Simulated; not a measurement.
# Run report: CrAuS$_{2}$, single-point calculation

The run: single-point calculation of CrAuS$_{2}$ (R-3m, 8 atoms in the cell). Method and program: DFT PBE+U, scalar-relativistic, plane waves, PAW, Ueff = 3.7 eV on Cr d, spin-polarised.

The structure derives from a Materials Project entry. Figures and captions count atoms from 1; the log counts them from 0 in places.

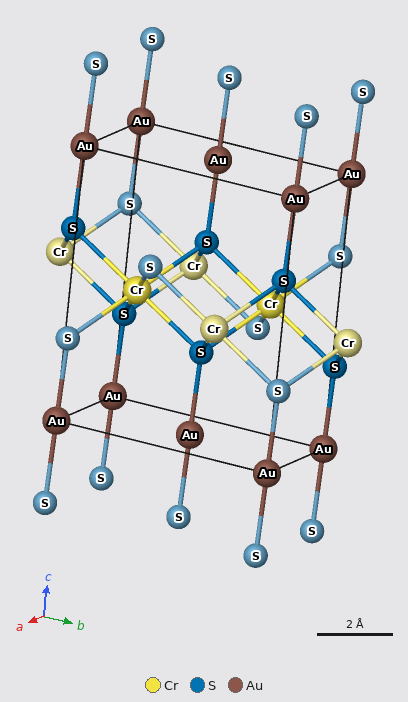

*The structure as given in the input (ball-and-stick view of the reduced cell, seen slightly off an axis; neighbours outside the cell are drawn fainter).*

Near neighbours in the crystal (not all of them lie inside the picture): Cr has 6 S at 2.44 Å; S has 1 Au at 2.31 Å and 3 Cr at 2.44 Å; Au has 2 S at 2.31 Å.

Key numbers:

- outcome: converged
- space group (tolerance 0.01 Å): R-3m (166)
- electrons treated: 90
- free energy: −36662.2739 eV
- Fermi energy: 9.351 eV
- gap on the k-point mesh: 0.76 eV
- net moment of the cell: 0.00 μB
- integrated absolute moment: 7.37 μB
- pressure: 0.01 GPa
- largest force (length of the vector): 0.102 eV/Å
- hardware: 4 threads of Arm Neoverse V2, 24 GiB of memory available, shared host
- wall time: 15 s (CPU time 57 s)
- peak memory: 1.2 GiB

Remarks:

Spin–orbit coupling is left out, which matters for Au.

The input:
```yaml
crystal:
  lattice:
    - [1.8154519177, 1.0481516534, 7.1144687897]
    - [-1.8154519177, 1.0481516534, 7.1144687897]
    - [0.0, -6.2889099204, 0.0]
  atoms:
    - { symbol: Cr, position: [0.75, 0.75, 0.25], spin: 3.0 }
    - { symbol: S, position: [1.3379235151, 1.3379235151, 0.445974505] }
    - { symbol: S, position: [0.1620764849, 0.1620764849, 0.054025495] }
    - { symbol: Au, position: [0.0, 0.0, 0.0] }
    - { symbol: Cr, position: [1.25, 1.25, 0.75], spin: -3.0 }
    - { symbol: S, position: [1.8379235151, 1.8379235151, 0.945974505] }
    - { symbol: S, position: [0.6620764849, 0.6620764849, 0.554025495] }
    - { symbol: Au, position: [0.5, 0.5, 0.5] }
basis:
  ecutwfc: 420
  ecutrho_ratio: 4
kpoints:
  mp_grid: { grid: [6, 6, 4] }
hamiltonian:
  xc: pbe
  hubbard: { sites: [{ species: Cr, l: d, u_eff: 3.7 }] }
scf:
  occupations: { method: gaussian, width: 0.05 }
  lower_state_search: "off"
output:
  forces: true
  stress: true
  eigenvalues: true
  populations: true
  hubbard: { sites: [{ species: Cr, l: d }] }
magnetization:
  spin_polarized: true
checkpoint:
  read: start.run
  write: ck
  compress: false
  write_wavefunctions: false
  write_every: 100000
```

Launched with:
```bash
dft run input.yaml --threads 4 --pin off --max-ram 10240MiB --backend cpu --events-out ev --progress --plain --runs-dir out
```

Log:
```
basis.fft_grid_basis auto: the FFT boxes are laid along the combinations [[1, -1, 0], [0, 1, 0], [0, 0, 1]] of the cell's own vectors, 3.631, 7.417 and 6.289 Å long. The dense box has 25×50×45 points. Along the cell's own vectors, as sized, it would have 50×50×45, 2.00 times as many. Of the 4 symmetry operations that the crystal satisfies within crystal.symmetry.tolerance (time reversal apart; of a slab, those that keep its plane) the dense box along the cell's own vectors carries 4, and the one as laid loses 2 of those. basis.fft_grid_basis: typed keeps the cell's own vectors: state it where this run's energies or levels are differenced outside the engine with another run's, or held beside a run that keeps those vectors.
Cr: projections on atomic orbitals take those of the free atom [Ne] 3s2 3p6 3d5 4s1, of charge +0.00 (hamiltonian.pseudopotentials.projection_atoms); the dataset's partial waves leave at most 7.0e-7 of an orbital's norm unspanned inside its sphere
S: projections on atomic orbitals take those of the free atom [Ne] 3s2 3p4, of charge +0.00 (hamiltonian.pseudopotentials.projection_atoms); the dataset's partial waves leave at most 1.6e-7 of an orbital's norm unspanned inside its sphere
Au: projections on atomic orbitals take those of the free atom [Kr 4d10 4f14] 5s2 5p6 5d10 6s1, of charge +0.00 (hamiltonian.pseudopotentials.projection_atoms); the dataset's partial waves leave at most 9.9e-5 of an orbital's norm unspanned inside its sphere
Engine: dft, aarch64-unknown-linux-gnu
Pseudopotentials: kind: paw
Pseudopotential: Cr, paw, valence charge 14, recommended cutoff 420 eV (normal), Cr.paw
Pseudopotential: S, paw, valence charge 6, recommended cutoff 420 eV (normal), S.paw
Pseudopotential: Au, paw, valence charge 19, recommended cutoff 420 eV (normal), Au.paw
Functional definition: PBE
  parameter kappa = 0.804
  parameter beta = 0.06672455060314922
  exchange = pbe_x(kappa = kappa, mu = beta*pi^2/3)
  correlation = pbe_c(beta = beta)
Crystal: 8 atoms, lattice volume = 162.455 Å³
Basis set: ecut = 420 eV, 3139 PW (Γ), FFT grids on a1−a2, a2, a3, exchange–correlation on 50×100×90 points (8 copies of the dense FFT grid, shifted against one another)
Bands: 58, of which v1, the nominal top of the filled ones, is band 45 counted from 1 (44 counted from 0)
Symmetry: 4 space group operations
Space group: C2/m (ITA 12), of the structure as read, at distance tolerance 5.5e-5 Å
Magnetic group: BNS 12.63 (UNI 70), of the structure as read, at distance tolerance 5.5e-5 Å
k-points: 47 of 144
Non-local potential: Cr, projectors of the file, l = 0: 3, l = 1: 2, l = 2: 3, l = 3: 1
Non-local potential: S, projectors of the file, l = 0: 2, l = 1: 2, l = 2: 2
Non-local potential: Au, projectors of the file, l = 0: 3, l = 1: 2, l = 2: 2, l = 3: 1
PAW form: soft (Blöchl's): semilocal exchange-correlation on the pseudo side does not see the compensation charge
PAW one-centre angular grid: Cr, 590 points (default); XC on 64 Gauss nodes
PAW one-centre angular grid: S, 110 points (default); XC on 64 Gauss nodes
PAW one-centre angular grid: Au, 590 points (default); XC on 64 Gauss nodes
Initial density: read from a saved state, or passed on in memory by an earlier SCF of this step, an earlier step, the calling program or the single point that the run made first
Starting moments: Σ|m| = 6 μB on 2 of 8 sites; this step starts from the density that it was given
Initial wavefunctions: pseudopotential atomic-orbital guess
Functional: x = pbe(κ = 0.804, μ = 0.2195149727645171), c = pbe(β = 0.06672455060314922)
the translation (0.5, 0.5, 0.5) carries every atom to within crystal.symmetry.tolerance of an atom of its element with the starting moment reversed, but both spin channels are solved: the run starts from a saved state that isn't shown to keep it, or this solve from the single point that its walk made first
iter 1 solved again at ethr=3.59e-7 eV; its pass at ethr=3.10e-3 eV (dr2=3.23e-4 eV) is discarded
SCF iter   1: F=—  HF=-36662.273903 eV  |F-HF|=—  |Δ(HF+E_count)|=         —  Δρ=1.95e-4 (↑1.95e-4 ↓1.95e-4)  dr2=2.15e-4  dr2_m=1.25e-5  M=0.000 μB ∫|m|=7.372 μB  β_m=0.30  ethr=3.59e-7  ⟨swp⟩=3.1  Hψ=34323  notcnv=0
preconditioner: auto → Resta (q_TF=auto, 2.473 Å⁻¹)  ε∞=7.8  [insulator: Δε(μ)=0.757 eV  Ē_g=8.487 eV  σ=0.050 eV  W_gap=1.00  n_scr=40 (ndim 8)  ℏωp=22.2 eV  f_vac=0.014  D(μ)=0.00/eV (n_scr^D=0)  ε∞_Penn≈7.8]
spin=Collinear: Resta preconditioning applied to the charge; magnetization (m = ρ↑ − ρ↓) channel mixes plain (no charge-response kernel on spin).
SCF iter   2: F=—  HF=-36662.273888 eV  |F-HF|=—  |Δ(HF+E_count)|=   1.57e-5  Δρ=9.65e-5 (↑9.65e-5 ↓9.65e-5)  dr2=3.90e-5  dr2_m=3.14e-6  M=0.000 μB ∫|m|=7.371 μB  β_m=0.37  ethr=2.39e-7  ⟨swp⟩=1.2  Hψ=5512  notcnv=0
SCF iter   3: F=—  HF=-36662.273882 eV  |F-HF|=—  |Δ(HF+E_count)|=   5.24e-6  Δρ=6.15e-5 (↑6.15e-5 ↓6.15e-5)  dr2=1.63e-5  dr2_m=1.69e-6  M=0.000 μB ∫|m|=7.372 μB  β_m=0.55  ethr=4.33e-8  ⟨swp⟩=1.0  Hψ=5452  notcnv=0
SCF iter   4: F=—  HF=-36662.273887 eV  |F-HF|=—  |Δ(HF+E_count)|=   4.46e-6  Δρ=1.56e-5 (↑1.56e-5 ↓1.56e-5)  dr2=1.99e-6  dr2_m=9.06e-8  M=0.000 μB ∫|m|=7.372 μB  β_m=0.70  ethr=1.81e-8  ⟨swp⟩=2.0  Hψ=8172  notcnv=0
SCF iter   5: F=—  HF=-36662.273887 eV  |F-HF|=—  |Δ(HF+E_count)|=   6.70e-7  Δρ=9.51e-6 (↑9.51e-6 ↓9.45e-6)  dr2=3.22e-7  dr2_m=5.54e-8  M=0.000 μB ∫|m|=7.373 μB  β_m=0.82  ethr=2.21e-9  ⟨swp⟩=2.0  Hψ=7154  notcnv=0
SCF iter   6: F=—  HF=-36662.273887 eV  |F-HF|=—  |Δ(HF+E_count)|=   8.97e-8  Δρ=5.05e-6 (↑4.88e-6 ↓5.05e-6)  dr2=1.16e-7  dr2_m=1.31e-8  M=0.000 μB ∫|m|=7.373 μB  β_m=0.88  ethr=1.11e-10  ⟨swp⟩=5.1  Hψ=17575  notcnv=0
SCF iter   7: F=-36662.273887 eV  HF=-36662.273887 eV  |F-HF|=3.64e-10  |Δ(HF+E_count)|=   2.55e-9  Δρ=6.11e-7 (↑6.11e-7 ↓5.21e-7)  dr2=1.14e-9  dr2_m=2.22e-10  M=0.000 μB ∫|m|=7.373 μB  ethr=1.11e-10  ⟨swp⟩=4.1  Hψ=17677  notcnv=0
SCF 1 converged in 7 iterations: F = -36662.273887 eV  dr2 = 1.14e-9
  greatest PAW one-centre occupation: 1.000 electrons in one spin orbital (limit 2), on the Au atom at site 7 (counted from 0), in its partial waves of l = 0
```

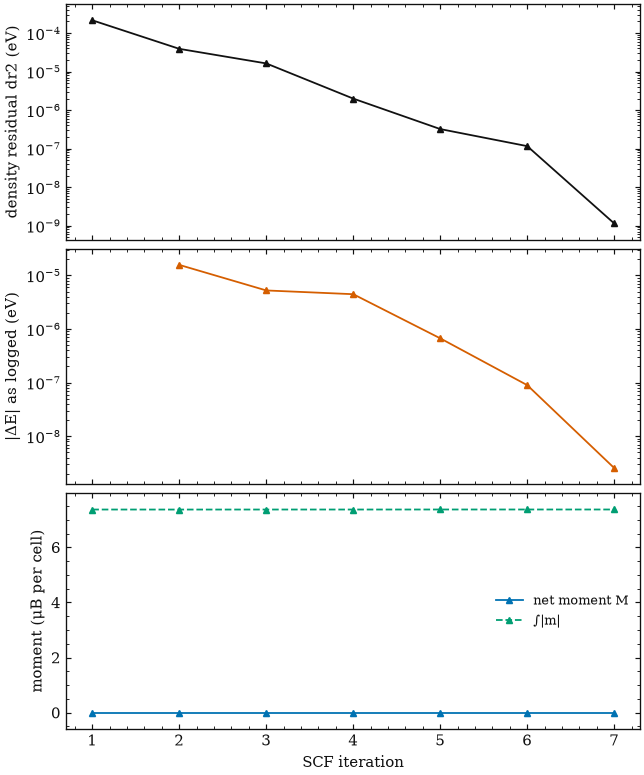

*Convergence of the self-consistent field: density residual dr2, size of the energy change and magnetic moment against the SCF iteration.*

The residual falls at every step. The net moment stays at 0.0 μB per cell.

```
WARN: this result may not be the lowest state: it starts from a saved state, and a run that led to that state saw a lower one. See that run's warnings
SCF converged after 7 iterations
Magnetization: 0.0000 μB (45.0000 up, 45.0000 down)
Absolute magnetization: 7.3745 μB (∫|ρ↑−ρ↓|, with the PAW one-centre terms)
Spin contamination: 3.3346 ħ² per cell (⟨S²⟩ above its minimum at these occupations)
Per-site moments (μB) at R_I (Å): [(2.9687721754197227, 1.0070099333008102), (-0.04622612472967418, 0.9512976770264002), (-0.046226124729674294, 0.9512976770264), (-1.4254605068228168e-7, 0.9512976770264), (-2.968769748915049, 1.0070099333008105), (0.04622575241953074, 0.9512976770264002), (0.04622575241953063, 0.9512976770264002), (-1.4254605075560692e-7, 0.9512976770264002)]
Free energy (F): -36662.273887 eV
Harris-Foulkes:  -36662.273887 eV  (|F-HF|=3.64e-10)
Internal energy: -36662.273887 eV  (E = F + TS)
E sigma→0 (E₀):  -36662.273887 eV
Fermi energy:    9.351321 eV
--- Per-component energies (eV) ---
  E_band       = -1335.707256
  E_kinetic    = 2318.569820
  E_local      = -9622.566477  (includes V_loc(G=0)·N_el)
  E_nonlocal   = 423.618407
  E_hartree    = 4016.008308
  E_xc         = -1120.260010
  E_vxc        = -1251.359450  (∫ρ·V_xc dr)
  E_hubbard    = 3.885876  (on-site DFT+U / exact-exchange correction)
  E_vhub       = -9.421332  (the Hubbard potential's part of the band-sum identity)
  E_paw        = -24208.782791  (= ΣΔE_a)
  E_vpaw       = -1226.569380  (= ΣTr[D̂ρ^β])
  E_aug_tail   = 0.003569  (compensation charges beyond the density's cutoff)
  E_ewald      = -8472.750588
  E_smearing   = -0.000000  (= −TS)
  E_closure    = 0.000000  (closes the sum)
  Σ components = -36662.273887   (vs F -36662.273887, Δ=0.00e0)
--- Forces (eV/Å), atoms counted from 1 ---
  atom   1  Cr     0.00000000     0.00000000     0.00000000
  atom   2  S      0.00000000     0.03017554     0.09705596
  atom   3  S     -0.00000000    -0.03017554    -0.09705596
  atom   4  Au    -0.00000000    -0.00000070     0.00000024
  atom   5  Cr     0.00000000     0.00000000     0.00000000
  atom   6  S      0.00000000     0.03017268     0.09705678
  atom   7  S     -0.00000000    -0.03017268    -0.09705678
  atom   8  Au     0.00000000     0.00000070    -0.00000024
  max |Σ_I F_I| component: 5.53e-18 eV/Å
--- Stress (GPa, compression-positive) ---
        0.061089      -0.000000      -0.000000
       -0.000000      -0.271782       0.232541
       -0.000000       0.232535       0.238683
  P = ⅓ Tr σ = 0.0093 GPa (0.093 kbar)
--- Band table (eV; the first three rows and the last of 94) ---
  k-point 0 ↑: bands = ["-95.4175", "-95.4174", "-64.0376", "-60.7818", "-47.2151", "-47.2144", "-46.7085", "-46.7011", "-46.6998", "-46.6978", "-35.3890", "-35.3736", "-35.3697", "-32.1902", "-32.1767", "-32.1456", "-4.9954", "-3.8323", "-3.3585", "-3.2917", "1.9616", "2.9688", "3.3652", "4.3880", "4.8971", "4.9485", "5.1058", "5.2601", "5.5388", "5.6033", "5.8060", "6.0825", "6.1219", "6.3352", "6.3418", "6.5297", "7.0227", "7.0305", "7.0434", "7.1501", "7.3520", "7.5924", "8.2151", "8.2210", "8.2262", "10.6279", "10.6884", "11.1790", "11.5265", "12.1255", "12.5668", "13.0528", "13.1313", "13.1379", "13.2142", "14.1307", "15.4992", "16.0640"]
  k-point 1 ↑: bands = ["-95.4176", "-95.4173", "-64.0379", "-60.7815", "-47.2150", "-47.2145", "-46.7075", "-46.7022", "-46.6995", "-46.6981", "-35.3890", "-35.3735", "-35.3696", "-32.1903", "-32.1768", "-32.1457", "-4.8643", "-4.0730", "-3.3388", "-3.2417", "2.0738", "2.7820", "3.5978", "4.5710", "4.7867", "4.9394", "5.1538", "5.2801", "5.6005", "5.6161", "5.8623", "6.0808", "6.1536", "6.3141", "6.4304", "6.4838", "6.7728", "6.9123", "7.1629", "7.1729", "7.4773", "7.6938", "7.7058", "7.7249", "8.1846", "10.4844", "10.8003", "11.3141", "11.6836", "12.2935", "12.5789", "12.7936", "12.8948", "13.1821", "13.8897", "14.9100", "15.4057", "16.4162"]
  k-point 2 ↑: bands = ["-95.4176", "-95.4173", "-64.0382", "-60.7812", "-47.2147", "-47.2147", "-46.7049", "-46.7048", "-46.6988", "-46.6988", "-35.3889", "-35.3735", "-35.3696", "-32.1903", "-32.1768", "-32.1458", "-4.5286", "-4.4941", "-3.3078", "-3.2266", "2.2687", "2.5482", "3.8090", "4.5324", "4.9299", "4.9359", "5.2999", "5.3061", "5.6188", "5.6790", "5.9736", "6.0035", "6.1979", "6.3913", "6.4185", "6.6458", "6.6742", "6.6975", "6.8676", "6.9739", "7.0433", "7.6680", "7.7503", "7.7564", "8.1641", "10.2253", "10.9163", "11.3553", "11.7551", "12.3591", "12.5899", "12.6725", "12.7431", "13.5925", "14.8113", "15.0863", "15.9991", "16.0801"]
  k-point 46 ↓: bands = ["-95.4175", "-95.4173", "-64.0381", "-60.7812", "-47.2147", "-47.2147", "-46.7048", "-46.7048", "-46.6988", "-46.6988", "-35.3889", "-35.3735", "-35.3696", "-32.1904", "-32.1768", "-32.1458", "-4.2853", "-4.2553", "-3.6922", "-3.6103", "3.1125", "3.6009", "3.9759", "4.5120", "4.7560", "4.8834", "4.9959", "5.1908", "5.2530", "5.4411", "5.4623", "5.9034", "6.0987", "6.1316", "6.2800", "6.4513", "6.5244", "6.6611", "6.6892", "7.0112", "7.0178", "7.4963", "7.8990", "8.1629", "8.2167", "9.7316", "11.0696", "11.3304", "11.9067", "12.6262", "12.7368", "12.9220", "13.0958", "13.9159", "15.2084", "15.3851", "16.0421", "16.6932"]
Occupation matrices written to [file]
--- Löwdin populations: 8 sites ---
  site symbol       q [e]    m [muB]
     0     Cr     13.1823     3.3794
     1      S      6.4431    -0.0738
     2      S      6.4431    -0.0738
     3     Au     18.6932    -0.0000
     4     Cr     13.1823    -3.3794
     5      S      6.4431     0.0738
     6      S      6.4431     0.0738
     7     Au     18.6932    -0.0000
  spilling = 0.005297 (of n_electrons = 90.000000)
--- Occupation matrices: 2 shells (run DFT+U table (all-electron-ortho-atomic); ε = 1.78e-3) ---
  Cr0 d_3D: site group D3d (-3m); on the run's cell C2h (2/m)
  Cr0 d_3D up     Tr n = 3.9982  λ = 0.508 0.530 0.986 0.987 0.988  [xz 0.66 Eg(1.00)/Bg(1.00) | yz 0.67 Eg(1.00)/Ag(1.00) | 3× z2 0.33 Eg(0.67)/Ag(0.67)]
  Cr0 d_3D dn     Tr n = 0.6486  λ = 0.036 0.051 0.054 0.248 0.260  [z2 0.99 A1g(0.99)/Ag(1.00) | xy 0.67 Eg(1.00)/Bg(1.00) | x2-y2 0.65 Eg(0.99)/Ag(1.00) | yz 0.66 Eg(1.00)/Ag(1.00) | xz 0.67 Eg(1.00)/Bg(1.00)]
  Cr4 d_3D: site group D3d (-3m); on the run's cell C2h (2/m)
  Cr4 d_3D up     Tr n = 0.6486  λ = 0.036 0.051 0.054 0.248 0.260  [z2 0.99 A1g(0.99)/Ag(1.00) | xy 0.67 Eg(1.00)/Bg(1.00) | x2-y2 0.65 Eg(0.99)/Ag(1.00) | yz 0.66 Eg(1.00)/Ag(1.00) | xz 0.67 Eg(1.00)/Bg(1.00)]
  Cr4 d_3D dn     Tr n = 3.9982  λ = 0.508 0.530 0.986 0.987 0.988  [xz 0.66 Eg(1.00)/Bg(1.00) | yz 0.67 Eg(1.00)/Ag(1.00) | 3× z2 0.33 Eg(0.67)/Ag(0.67)]
  Tr n, λ and their labels are of the run-group-symmetrised matrices; stabiliser: 8 of 16 elements of G0×{1,Θ} (closed), max defect 2.5e-6 at τ = 3.8e-4
```

File populations.tsv:
```
# site	symbol	l	j	q_up	q_dn
# orbitals = lowdin
# n_electrons = 90.000000
# spilling = 0.005297
# projection_atom_Cr: [Ne] 3s2 3p6 3d5 4s1
# projection_atom_S: [Ne] 3s2 3p4
# projection_atom_Au: [Kr 4d10 4f14] 5s2 5p6 5d10 6s1
0	Cr	0_3S	-	0.997150	0.997438
0	Cr	0_4S	-	0.282950	0.252124
0	Cr	1_3P	-	2.997954	2.998308
0	Cr	2_3D	-	4.002787	0.653601
1	S	0_3S	-	0.869048	0.871215
1	S	1_3P	-	2.315614	2.387201
2	S	0_3S	-	0.869048	0.871215
2	S	1_3P	-	2.315614	2.387201
3	Au	0_5S	-	0.996856	0.996856
3	Au	0_6S	-	0.515197	0.515197
3	Au	1_5P	-	2.998836	2.998836
3	Au	2_5D	-	4.835694	4.835694
4	Cr	0_3S	-	0.997438	0.997150
4	Cr	0_4S	-	0.252124	0.282950
4	Cr	1_3P	-	2.998308	2.997954
4	Cr	2_3D	-	0.653599	4.002784
5	S	0_3S	-	0.871215	0.869048
5	S	1_3P	-	2.387201	2.315615
6	S	0_3S	-	0.871215	0.869048
6	S	1_3P	-	2.387201	2.315615
7	Au	0_5S	-	0.996856	0.996856
7	Au	0_6S	-	0.515197	0.515197
7	Au	1_5P	-	2.998836	2.998836
7	Au	2_5D	-	4.835694	4.835694
```

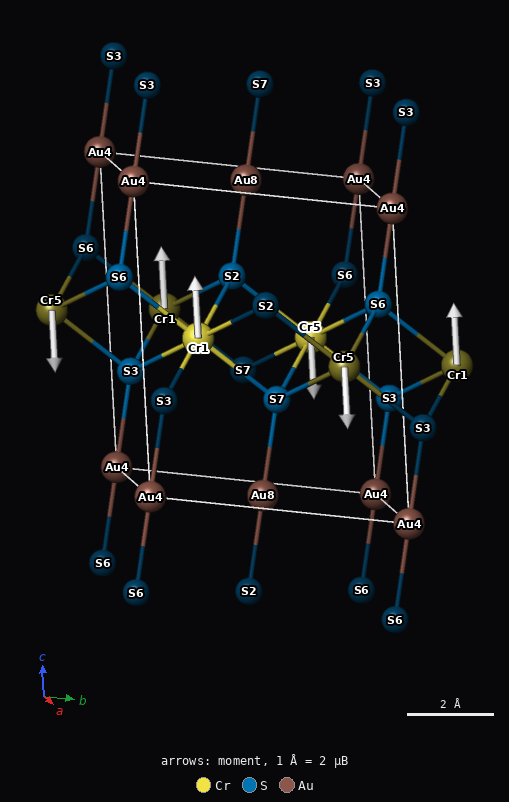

*Magnetic moments of the sites as white arrows (ball-and-stick view of the reduced cell, seen slightly off an axis; neighbours outside the cell are drawn fainter; atoms are numbered from 1 in the order of the input); small moments hardly show. The run is collinear, so the axis drawn is arbitrary.*

Site moments: Cr1 (2.97 μB); Cr5 (−2.97 μB). They are counted near the atoms and needn't add up to the moment of the cell.

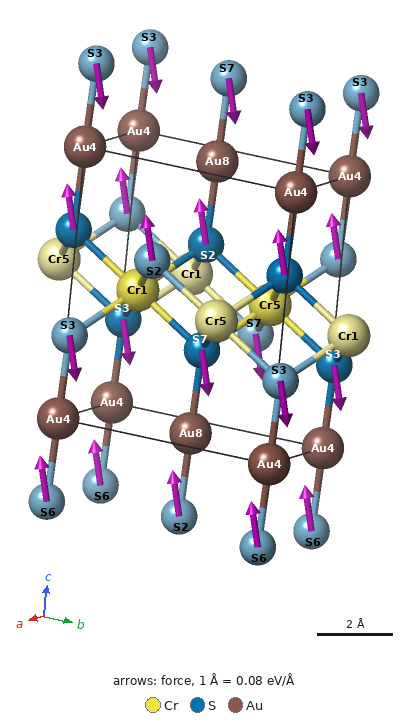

*Forces on the atoms as pink arrows (ball-and-stick view of the reduced cell, seen slightly off an axis; neighbours outside the cell are drawn fainter; atoms are numbered from 1 in the order of the input).*

The largest act on all 4 S atoms (0.10 eV/Å). The geometry is not a stationary point of this energy.
